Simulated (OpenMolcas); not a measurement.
**Multiconfigurational calculation for Pa⁴⁺**

Pa⁴⁺, among 2 point charges of −1 e at 2.51 Å, linear (D∞h), whose field is part of the energies. Computed at this level: state-averaged SS-CASPT2, IPEA shift 0.25, imaginary shift 0.1 hartree, closed shells 6s 6p correlated, active space 1 electron in the shell 5f, basis ANO-RCC-VDZP, DKH2 scalar Hamiltonian, spin-orbit coupling by RASSI with atomic mean-field integrals (OpenMolcas).

### Input
```
&GATEWAY
Coord
1

Pa 0.0 0.0 0.0
Basis=ANO-RCC-VDZP
Group=XYZ
NoMove
AngMom=0.0 0.0 0.0
AMFI
XField
1 Angstrom 0
0.000000 0.000000 2.510000 -1.000000
&SEWARD
&RASSCF
FileOrb=start.orb
Symmetry=2
Spin=2
nActEl=1 0 0
Inactive=21 22
Ras2=0 7
CIRoot=7 7 1
SDav=7
CIMx=300
Iter=120 100
PrWF=0.3
OrbListing=Nothing
MaxOrb=0
>>> COPY $Project.JobIph JOB001
&RASSI
NrOfJobIphs=1 7
1 2 3 4 5 6 7
IphNames
JOB001
EJob
SpinOrbit
DIPRint=1.0
SOCoupling=1000.0
Subsets=2
Property=9
'ANGMOM' 1 'ANGMOM' 2 'ANGMOM' 3 'MLTPL  1' 1 'MLTPL  1' 2 'MLTPL  1' 3
'AMFI' 1 'AMFI' 2 'AMFI' 3
SOProperty=3
'ANGMOM' 1 'ANGMOM' 2 'ANGMOM' 3
>>> COPY JOB001 $Project.JobIph
&CASPT2
Multistate=7 1 2 3 4 5 6 7
NoMult
Frozen=20 19
IPEA=0.25
Imaginary=0.1
MaxIter=60
WThr=0.0 0.3 0.05
PrWF=0.5
NoMix
```

The file start.orb holds starting orbitals from an earlier step. A driver script formed the levels outside the program, from RASSI's spin-orbit matrix and the CASPT2 energies (for multi-state variants, the effective Hamiltonian), averaged over the components of each term or state. The log and the time are those of the CASPT2 step.

### Output (extracts)
```
--- CASPT2 ---
Orbital specifications:
      -----------------------

      Symmetry species                           1   2
                                                ag  au
      Frozen orbitals                           20  19
      Inactive orbitals                          1   3
      Active orbitals                            0   7
      Secondary orbitals                        21  13
      Deleted orbitals                           0   0
      Number of basis functions                 42  42
Type of calculation                        SS-CASPT2
      Fock operator                              state-specific
      IPEA shift                                 0.25
      Real shift                                 0.00
      Imaginary shift                            0.10
      The input orbitals will be transformed to quasi-canonical
Reference energy:      -27177.1254813243
      E2 (Non-variational):      -0.1520488939
      Shift correction:          -0.0001535033
      E2 (Variational):          -0.1522023972
      Total energy:          -27177.2776837215
      Residual norm:              0.0000000813
      Reference weight:           0.95556
      Contributions to the CASPT2 correlation energy
      Active & Virtual Only:         -0.0000000000
      One Inactive Excited:          -0.0324327733
      Two Inactive Excited:          -0.1196161205
Reference energy:      -27177.1254813243
      E2 (Non-variational):      -0.1520488939
      Shift correction:          -0.0001535033
      E2 (Variational):          -0.1522023972
      Total energy:          -27177.2776837215
      Residual norm:              0.0000000813
      Reference weight:           0.95556
      Contributions to the CASPT2 correlation energy
      Active & Virtual Only:         -0.0000000000
      One Inactive Excited:          -0.0324327733
      Two Inactive Excited:          -0.1196161205
::    CASPT2 Root  1     Total energy: -27177.27768372
::    CASPT2 Root  2     Total energy: -27177.27768372
::    CASPT2 Root  3     Total energy: -27177.26996633
::    CASPT2 Root  4     Total energy: -27177.26996194
::    CASPT2 Root  5     Total energy: -27177.26309736
::    CASPT2 Root  6     Total energy: -27177.26309725
::    CASPT2 Root  7     Total energy: -27177.25870477
```

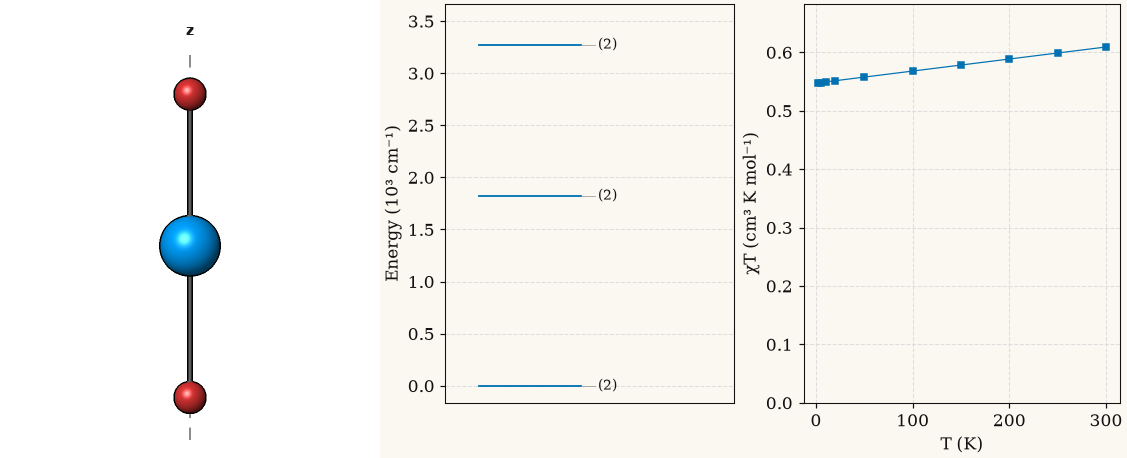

*Pa⁴⁺ (5f) among 2 point charges of −1 e at 2.51 Å, arranged as: linear (D∞h), with its levels and susceptibility. Labels give the representation in O, Td, D4 or D3 as the site allows (double group for half-integer spin) where it could be assigned and, in brackets, the degeneracy; spin-free states, where drawn, share the zero of the spin-orbit levels. Powder susceptibility by Van Vleck's formula.*

The ground level is a Kramers doublet, 100 % from states of spin multiplicity 2, effective J = 2.51, with |mJ| = 5/2 the largest share (100 %). Its principal g values are 0.00, 0.00 and 4.18, easy-axis. The next level lies at 1,820 cm⁻¹. The lowest J multiplet spreads over 3,270 cm⁻¹. χT is 0.548 cm³ K mol⁻¹ at 2 K and 0.609 at 300 K, an effective moment of 2.21 μB.

### Key numbers

- outcome: converged
- energy of the lowest spin-free term: −27177.27768 hartree
- energy of the lowest spin-orbit level: −27177.29326 hartree
- CASPT2 correlation energy: −0.1522 hartree
- largest spread among components of a term: 1.0 cm⁻¹
- lowest reference weight: 0.955
- hardware: 1 CPU thread, shared host
- wall time: 1.4 s

### Notes

To bear in mind: point charges have no covalency.
